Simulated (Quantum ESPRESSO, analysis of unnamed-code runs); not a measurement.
## Vibrations at H_C in MgB2C2 (Pnnm) from displaced atoms (Quantum ESPRESSO)

Aim: the highest vibrational modes at H_C in MgB2C2 (Pnnm), charge 0, from forces under small displacements. Model: a cell of 60 host atoms with 1 C taken out and 1 H put in.

Main program and level: Quantum ESPRESSO 7.5; Quantum ESPRESSO plane-wave DFT, LDA, GBRV 1.5 LDA potentials; relaxation and finite-displacement force constants of a defect supercell.

**1. The starting structure**

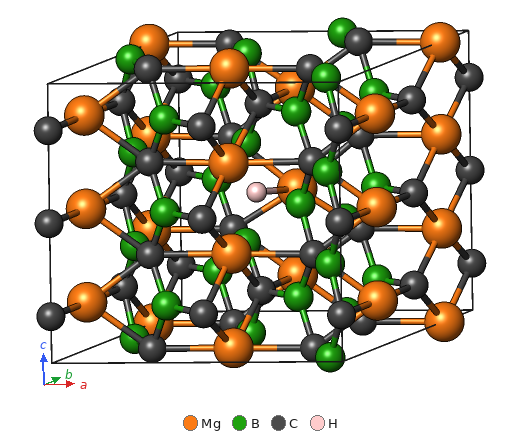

The cell as given, slightly off an axis (magnesium orange, boron green, carbon dark grey, hydrogen pink). Some periodic images of atoms are drawn too.

The cell holds 60 atoms: 12 Mg, 24 B, 23 C and 1 H. Cell: a = 8.420 Å, b = 8.420 Å, c = 8.239 Å, α = 90.0°, β = 90.0°, γ = 66.0°. It derives from MgB2C2. Nearest the centre at fractional (0.502, 0.719, 0.500): H34 at 0.23 Å, B28 at 1.63 Å, B49 at 1.67 Å, B29 at 1.68 Å, Mg22 at 2.24 Å, Mg24 at 2.28 Å, Mg44 at 2.30 Å, C39 at 2.70 Å.

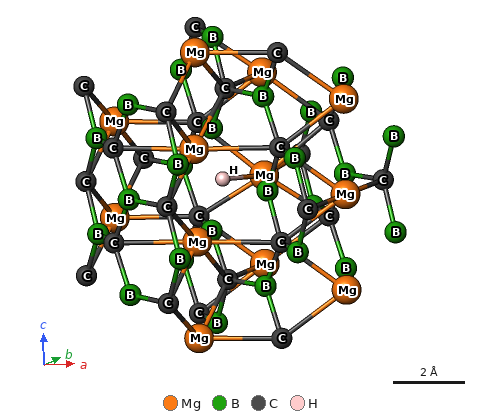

The atoms within 5 Å of the centre.

The host's cell was relaxed beforehand at this level; the supercell's shortest repeat is 8.2 Å, and it is sampled at the zone centre.

**2. Relaxation**

Harmonic modes want a structure without forces; the start is slightly displaced and has no symmetry.

File pw.in:

```
&CONTROL
  calculation = 'relax'
  prefix = 'pwscf'
  outdir = './tmp'
  pseudo_dir = './pseudo'
  tprnfor = .true.
  disk_io = 'low'
  nstep = 90
  forc_conv_thr = 0.00047
  etot_conv_thr = 0.0001
/
&SYSTEM
  ibrav = 0
  nat = 60
  ntyp = 4
  ecutwfc = 45
  ecutrho = 360
  nbnd = 151
  occupations = 'smearing'
  smearing = 'fd'
  degauss = 0.00073499
  nspin = 2
  starting_magnetization(1) = 0.05
  starting_magnetization(2) = 0.1667
  starting_magnetization(3) = 0.125
  starting_magnetization(4) = 0.5
  tot_magnetization = 1
  nosym = .true.
/
&ELECTRONS
  conv_thr = 6d-08
  electron_maxstep = 100
  mixing_beta = 0.3
/
&IONS
  ion_dynamics = 'bfgs'
/
ATOMIC_SPECIES
Mg    24.3050 mg_lda_v1.4.uspp.F.UPF
B     10.8100 b_lda_v1.4.uspp.F.UPF
C     12.0110 c_lda_v1.2.uspp.F.UPF
H      1.0080 h_lda_v1.4.uspp.F.UPF
CELL_PARAMETERS angstrom
   4.5850604270    7.0617705652    0.0000000000
  -4.5850604270    7.0617705652    0.0000000000
   0.0000000000    0.0000000000    8.2394212270
ATOMIC_POSITIONS angstrom
Mg    -2.2797411663    3.5188417887    1.3768078191
Mg     2.2779785099    3.5434182189    1.3862328993
Mg    -0.0111953293    0.0271050091   -0.0203040807
Mg     0.0129668886    7.0669367448    0.0031278698
B     -0.5126507790    5.1454426093    1.3824313919
B     -0.5118999910   12.2151431424    1.3636490971
B      0.4793171304    1.9131927536    1.3874189153
B      0.5210926470    8.9699851316    1.3787237085
B     -1.7628118062    8.6876593560   -0.0170362999
B      2.8231060060    8.6600902310    0.0027154706
B     -2.8183049804    5.4133775182    0.0008511202
B      1.7982664226    5.4462436839   -0.0005533103
C     -0.9910998755    1.5490271727    1.3799500637
C     -0.9898438367    8.6174931593    1.3636601989
C      1.0025796595    5.4987413669    1.3413996343
C      0.9932891565   12.5722211845    1.4007414604
C     -1.2898401147    5.1046029525   -0.0059617132
C      3.2925133717    5.1071825688    0.0115139010
C     -3.3002581394    9.0200275108   -0.0254297300
C      1.2956294938    9.0243037688   -0.0108021078
Mg    -2.2930268290    3.5386156264    4.1258351530
Mg     2.4443243984    3.4705083859    3.9705269696
Mg    -0.0022929030   -0.0140855730    2.7406585062
Mg    -0.0059092407    7.0608083171    2.7827752818
B     -0.5297564400    5.1482277028    4.1283274447
B     -0.5146854962   12.2283398999    4.0923802537
B      0.5057681990    1.9139293787    4.1100432735
B      0.5790475334    9.0471496144    4.1320448914
B     -1.7982181611    8.5835708284    2.6425231273
B      2.8175029030    8.7012225618    2.7543829565
B     -2.8128977455    5.4628920205    2.7341784128
B      1.7667339169    5.4562612911    2.7580268045
C     -0.9991417304    1.5405977166    4.1203779257
H     -1.1974592881    8.6231988901    4.2273939409
C      1.0043422272    5.4969821194    4.1281154938
C      1.0123427730   12.5903838479    4.1173640866
C     -1.2922976718    5.0832520511    2.7632120525
C      3.2769469071    5.0830884521    2.7551026774
C     -3.2906495273    9.0481717030    2.7682375399
C      1.2981641631    9.0468124889    2.7511114859
Mg    -2.2977783833    3.5313811000    6.8781562378
Mg     2.2985152008    3.5338987777    6.9098146611
Mg     0.0436041717   -0.0155274935    5.5230799211
Mg    -0.0299927715    7.0178364512    5.4530363826
B     -0.5188007300    5.1591513847    6.8659142024
B     -0.5434652533   12.2256070381    6.8520553043
B      0.5111376071    1.9227423923    6.8718155168
B      0.5347517428    8.9772671262    6.8457055329
B     -1.7787918843    8.6322300336    5.5986104848
B      2.8037916961    8.6614080887    5.4705472918
B     -2.8312549505    5.4646804678    5.4950598556
B      1.7634567001    5.4347078170    5.4781763405
C     -1.0128807627    1.5638367043    6.8544106416
C     -0.9884977987    8.6269207309    6.8710899267
C      0.9939717374    5.5220542714    6.8517340758
C      0.9780563587   12.5890326511    6.8530999569
C     -1.2705062743    5.0924896599    5.4999974788
C      3.3002508515    5.1131176072    5.5047592164
C     -3.3012627637    9.0480481609    5.4728219101
C      1.2982785817    9.0463920584    5.4899373718
K_POINTS gamma
```

Command:

```bash
OMP_NUM_THREADS=1 mpirun -n 4 pw.x -in pw.in > pw.out
```

Output:

```text
[shortened: banners, details of potentials and solvers, and blank lines are left out]
     gamma-point specific algorithms are used
     one sub-group per band group will be used
     scalapack distributed-memory algorithm (size of sub-group:  2*  2 procs)
     bravais-lattice index     =            0
     lattice parameter (alat)  =      15.9109  a.u.
     unit-cell volume          =    3600.6588 (a.u.)^3
     number of atoms/cell      =           60
     number of atomic types    =            4
     number of electrons       =       285.00 (up: 143.00, down: 142.00)
     number of Kohn-Sham states=          151
     kinetic-energy cutoff     =      45.0000  Ry
     charge density cutoff     =     360.0000  Ry
     scf convergence threshold =      6.0E-08
     mixing beta               =       0.3000
     number of iterations used =            8  plain     mixing
     energy convergence thresh.=      1.0E-04
     force convergence thresh. =      4.7E-04
     Exchange-correlation=  SLA  PZ   NOGX NOGC
                           (   1   1   0   0   0   0   0)
     nstep                     =           90
     crystal axes: (cart. coord. in units of alat)
               a(1) = (   0.544563   0.838720   0.000000 )
               a(2) = (  -0.544563   0.838720   0.000000 )
               a(3) = (   0.000000   0.000000   0.978588 )
     PseudoPot. # 1 for Mg read from file:
     mg_lda_v1.4.uspp.F.UPF
     Pseudo is Ultrasoft, Zval = 10.0
[...]
PseudoPot. # 2 for B  read from file:
     b_lda_v1.4.uspp.F.UPF
     Pseudo is Ultrasoft + core correction, Zval =  3.0
     PseudoPot. # 3 for C  read from file:
     c_lda_v1.2.uspp.F.UPF
     Pseudo is Ultrasoft + core correction, Zval =  4.0
     PseudoPot. # 4 for H  read from file:
     h_lda_v1.4.uspp.F.UPF
     Pseudo is Ultrasoft, Zval =  1.0
     atomic species   valence    mass     pseudopotential
     Mg               10.00    24.30500     Mg( 1.00)
     B                 3.00    10.81000     B ( 1.00)
     C                 4.00    12.01100     C ( 1.00)
     H                 1.00     1.00800     H ( 1.00)
     Starting magnetic structure
     atomic species   magnetization
     Mg              0.050
     B               0.167
     C               0.125
     H               0.500
     No symmetry found
     site n.     atom                  positions (alat units)
         1        Mg     tau(   1) = (  -0.2707627   0.4179295   0.1635222  )
         2        Mg     tau(   2) = (   0.2705533   0.4208484   0.1646416  )
         3        Mg     tau(   3) = (  -0.0013297   0.0032192  -0.0024115  )
         4        Mg     tau(   4) = (   0.0015401   0.8393334   0.0003715  )
[...]
number of k points=     1  Fermi-Dirac smearing, width (Ry)=  0.0007
                       cart. coord. in units 2pi/alat
        k(    1) = (   0.0000000   0.0000000   0.0000000), wk =   1.0000000
     Dense  grid:   207606 G-vectors     FFT dimensions: ( 100, 100,  96)
     Smooth grid:    73414 G-vectors     FFT dimensions: (  72,  72,  72)
     Generating pointlists ...
     new r_m :   0.1051 (alat units)  1.6719 (a.u.) for type    1
     new r_m :   0.0730 (alat units)  1.1610 (a.u.) for type    2
     new r_m :   0.0734 (alat units)  1.1677 (a.u.) for type    3
     new r_m :   0.0730 (alat units)  1.1610 (a.u.) for type    4
     starting charge     281.3911, renormalised to     285.0000
     Self-consistent Calculation
     iteration #  1     ecut=    45.00 Ry     beta= 0.30
     total energy              =   -1920.08299560 Ry
     estimated scf accuracy    <      10.78203125 Ry
     total magnetization       =     1.00 Bohr mag/cell
     absolute magnetization    =     1.97 Bohr mag/cell
     iteration #  2     ecut=    45.00 Ry     beta= 0.30
     total energy              =   -1920.29489658 Ry
     estimated scf accuracy    <       1.98986690 Ry
     total magnetization       =     1.00 Bohr mag/cell
[...]
iteration # 10     ecut=    45.00 Ry     beta= 0.30
     total energy              =   -1920.62187050 Ry
     estimated scf accuracy    <       0.00034150 Ry
     total magnetization       =     1.00 Bohr mag/cell
     absolute magnetization    =     1.05 Bohr mag/cell
[... 445 further cycles ...]
     iteration #  9     ecut=    45.00 Ry     beta= 0.30
     Magnetic moment per site  (integrated on atomic sphere of radius R)
     atom   1 (R=0.098)  charge=  8.1124  magn=  0.0010
     atom   2 (R=0.098)  charge=  8.1121  magn=  0.0012
     atom   3 (R=0.098)  charge=  8.1127  magn= -0.0001
     atom   4 (R=0.098)  charge=  8.1146  magn=  0.0001
[...]
End of self-consistent calculation
 ------ SPIN UP ------------
          k = 0.0000 0.0000 0.0000 (  9170 PWs)   bands (ev):
   -66.6891 -66.5291 -66.5238 -66.4523 -66.4422 -66.4367 -66.4231 -66.4162
   -66.3731 -66.3687 -66.3428 -66.3238 -34.1563 -34.1424 -34.1251 -34.0165
   -33.9854 -33.9783 -33.9671 -33.9662 -33.9604 -33.9312 -33.9297 -33.9203
   -33.9013 -33.8998 -33.8953 -33.8920 -33.8918 -33.8801 -33.8794 -33.8734
[...]
------ SPIN DOWN ----------
          k = 0.0000 0.0000 0.0000 (  9170 PWs)   bands (ev):
   -66.6894 -66.5285 -66.5233 -66.4523 -66.4418 -66.4366 -66.4224 -66.4161
   -66.3727 -66.3682 -66.3422 -66.3229 -34.1566 -34.1426 -34.1255 -34.0162
   -33.9846 -33.9776 -33.9668 -33.9646 -33.9588 -33.9311 -33.9296 -33.9200
   -33.9013 -33.8993 -33.8954 -33.8919 -33.8914 -33.8794 -33.8786 -33.8728
[...]
the spin up/dw Fermi energies are     9.2056    8.5939 ev
!    total energy              =   -1920.77161990 Ry
     estimated scf accuracy    <          5.0E-10 Ry
     smearing contrib. (-TS)   =      -0.00000105 Ry
     internal energy E=F+TS    =   -1920.77161885 Ry
     The total energy is F=E-TS. E is the sum of the following terms:
     one-electron contribution =   -1174.94878130 Ry
     hartree contribution      =     671.78000222 Ry
     xc contribution           =    -354.60020921 Ry
     ewald contribution        =   -1063.00263057 Ry
     total magnetization       =     1.00 Bohr mag/cell
     absolute magnetization    =     1.14 Bohr mag/cell
     convergence has been achieved in   9 iterations
     Forces acting on atoms (cartesian axes, Ry/au):
     atom    1 type  1   force =     0.00002377    0.00000794    0.00003945
     atom    2 type  1   force =    -0.00008858    0.00006297    0.00023209
     atom    3 type  1   force =     0.00014215    0.00002959    0.00019910
     atom    4 type  1   force =     0.00002720    0.00001299    0.00009109
[...]
Total force =     0.002153     Total SCF correction =     0.000022
     Energy error            =      9.1E-06 Ry
     Gradient error          =      5.2E-04 Ry/Bohr
     number of scf cycles    =  46
     number of bfgs steps    =  45
     energy             old  =   -1920.7716108523 Ry
     energy             new  =   -1920.7716199035 Ry
     CASE: energy            _new < energy            _old
     new trust radius        =       0.0043537470 bohr
     new conv_thr            =       0.0000000006 Ry
ATOMIC_POSITIONS (angstrom)
Mg              -2.2928702408        3.5288499295        1.3766439756
Mg               2.2748136511        3.5298440890        1.3812176706
Mg              -0.0487447394       -0.0489816268       -0.0011319946
Mg               0.0542591136        7.0442246109       -0.0005864106
[...]
Generating pointlists ...
     Self-consistent Calculation
     iteration #  1     ecut=    45.00 Ry     beta= 0.30
     total energy              =   -1920.77162348 Ry
     estimated scf accuracy    <       0.00001965 Ry
     total magnetization       =     1.00 Bohr mag/cell
     absolute magnetization    =     1.14 Bohr mag/cell
     iteration #  2     ecut=    45.00 Ry     beta= 0.30
     total energy              =   -1920.77162515 Ry
     estimated scf accuracy    <       0.00001092 Ry
     total magnetization       =     1.00 Bohr mag/cell
[...]
iteration #  8     ecut=    45.00 Ry     beta= 0.30
     total energy              =   -1920.77162651 Ry
     estimated scf accuracy    <          1.5E-09 Ry
     total magnetization       =     1.00 Bohr mag/cell
     absolute magnetization    =     1.14 Bohr mag/cell
     iteration #  9     ecut=    45.00 Ry     beta= 0.30
     Magnetic moment per site  (integrated on atomic sphere of radius R)
     atom   1 (R=0.098)  charge=  8.1124  magn=  0.0010
     atom   2 (R=0.098)  charge=  8.1121  magn=  0.0012
     atom   3 (R=0.098)  charge=  8.1127  magn= -0.0001
     atom   4 (R=0.098)  charge=  8.1146  magn=  0.0001
[...]
End of self-consistent calculation
 ------ SPIN UP ------------
          k = 0.0000 0.0000 0.0000 (  9170 PWs)   bands (ev):
   -66.6896 -66.5287 -66.5236 -66.4534 -66.4417 -66.4366 -66.4247 -66.4157
   -66.3735 -66.3689 -66.3408 -66.3244 -34.1568 -34.1429 -34.1256 -34.0161
   -33.9848 -33.9782 -33.9668 -33.9658 -33.9602 -33.9309 -33.9307 -33.9210
   -33.9023 -33.8991 -33.8963 -33.8921 -33.8913 -33.8816 -33.8791 -33.8731
[...]
------ SPIN DOWN ----------
          k = 0.0000 0.0000 0.0000 (  9170 PWs)   bands (ev):
   -66.6899 -66.5280 -66.5231 -66.4534 -66.4415 -66.4364 -66.4240 -66.4156
   -66.3730 -66.3684 -66.3403 -66.3235 -34.1572 -34.1432 -34.1260 -34.0158
   -33.9840 -33.9774 -33.9665 -33.9642 -33.9586 -33.9308 -33.9306 -33.9207
   -33.9023 -33.8987 -33.8964 -33.8919 -33.8909 -33.8809 -33.8786 -33.8723
[...]
the spin up/dw Fermi energies are     9.2051    8.5939 ev
!    total energy              =   -1920.77162651 Ry
     estimated scf accuracy    <          4.9E-10 Ry
     smearing contrib. (-TS)   =      -0.00000104 Ry
     internal energy E=F+TS    =   -1920.77162547 Ry
     The total energy is F=E-TS. E is the sum of the following terms:
     one-electron contribution =   -1174.91996892 Ry
     hartree contribution      =     671.76562969 Ry
     xc contribution           =    -354.59919013 Ry
     ewald contribution        =   -1063.01809611 Ry
     total magnetization       =     1.00 Bohr mag/cell
     absolute magnetization    =     1.14 Bohr mag/cell
     convergence has been achieved in   9 iterations
     Forces acting on atoms (cartesian axes, Ry/au):
     atom    1 type  1   force =    -0.00007068   -0.00010917    0.00003686
     atom    2 type  1   force =    -0.00012519   -0.00005055    0.00004363
     atom    3 type  1   force =     0.00011933   -0.00006365    0.00012688
     atom    4 type  1   force =    -0.00000361    0.00004659    0.00006102
[...]
Total force =     0.001865     Total SCF correction =     0.000023
     Energy error            =      6.6E-06 Ry
     Gradient error          =      4.3E-04 Ry/Bohr
     bfgs converged in  47 scf cycles and  46 bfgs steps
     (criteria: energy <  1.0E-04 Ry, force <  4.7E-04 Ry/Bohr)
     End of BFGS Geometry Optimization
     Final energy             =   -1920.7716265123 Ry
Begin final coordinates
ATOMIC_POSITIONS (angstrom)
Mg              -2.2928702408        3.5288499295        1.3766439756
Mg               2.2748136511        3.5298440890        1.3812176706
Mg              -0.0487447394       -0.0489816268       -0.0011319946
Mg               0.0542591136        7.0442246109       -0.0005864106
[...]
End final coordinates
   JOB DONE.
```

It took 22 min on 4 MPI ranks of Arm Neoverse V2, shared host; peak memory 1.3 GiB.

Relaxation path (22 of 47):

| step | energy less that of the first step (eV) |
| --- | --- |
| 0 | 0.0000 |
| 2 | -0.8428 |
| 4 | -1.0017 |
| 7 | -1.1253 |
| 9 | -1.2620 |
| 11 | -1.4077 |
| 13 | -1.5231 |
| 15 | -1.5893 |
| 18 | -1.6534 |
| 20 | -1.7042 |
| 22 | -1.7788 |
| 24 | -1.8609 |
| 26 | -1.9494 |
| 28 | -1.9921 |
| 31 | -2.0238 |
| 33 | -2.0304 |
| 35 | -2.0330 |
| 37 | -2.0345 |
| 39 | -2.0354 |
| 42 | -2.0362 |
| 44 | -2.0365 |
| 46 | -2.0367 |

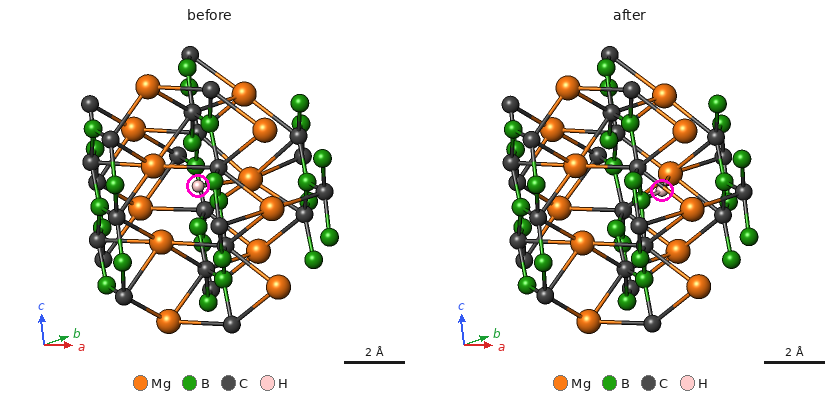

Before and after: the atoms that start within 5 Å of the centre. H34, which moves most, is ringed if it is among them.

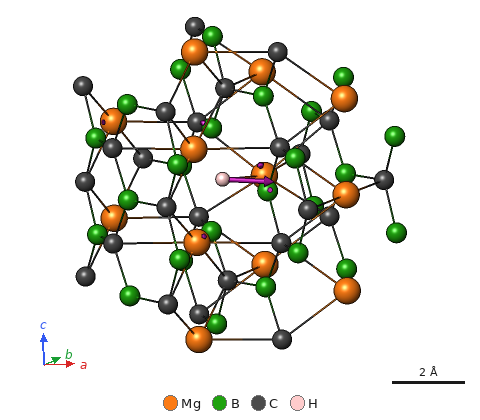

Displacements in the relaxation near the centre, scaled; the longest in the cell stands for 1.57 Å.

The atoms that moved most (Å):

| atom | dx | dy | dz | length |
| --- | --- | --- | --- | --- |
| H34 | 0.779 | 1.363 | -0.110 | 1.574 |
| Mg22 | -0.184 | 0.033 | 0.146 | 0.238 |
| B49 | -0.123 | -0.104 | 0.085 | 0.182 |
| B29 | -0.110 | -0.075 | -0.091 | 0.161 |
| B28 | -0.088 | 0.087 | -0.013 | 0.125 |
| Mg43 | -0.102 | -0.053 | -0.019 | 0.117 |
| C18 | 0.020 | -0.095 | -0.013 | 0.098 |
| B26 | -0.002 | -0.088 | 0.026 | 0.091 |

First to last step the energy falls by 2.037 eV; the largest move, 1.57 Å, is that of H34.

(Continued in part 2 of 2.)

[Logs are printed without paths, hosts, clocks, repeated set-up lines and the standing remarks that a program may print on its own settings, such as how far it seeks lower states.]

[Hosts, paths, dates, database ids (printed as entryN), source tags and the programs' standing remarks are cut or masked in the printed files.]
